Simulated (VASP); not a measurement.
# Electronic density of states of GaAs

GaAs in the cubic space group F4̄3m, a = 5.606 Å. An LDA calculation by VASP (10 × 10 × 10 k-points). The cell was relaxed with LDA. Zero is the top of the valence band.

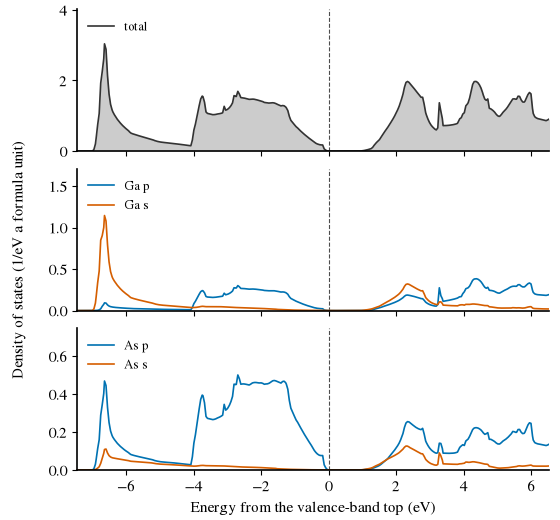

A gap of 0.53 eV parts the filled from the empty states on this mesh. From about −7.0 eV up to zero the filled states follow one another without a break and hold 6 electrons a formula unit. The run's other 12 electrons a formula unit lie deeper. Gaps from LDA tend to fall short of measured ones. Just above the gap the states are so sparse that the curve seems empty up to about 1.1 eV. What lies between the atoms' spheres is in the total alone. The run leaves out spin–orbit coupling, which splits some of these states by up to a few tenths of an eV.

Measured cost: 9.2 s on 2 MPI ranks of Intel Xeon Platinum 8488C (Sapphire Rapids), shared host (VASP, SCF and DOS, LDA, GaAs, 2 atoms, k-mesh 10×10×10, cutoff 400 eV).
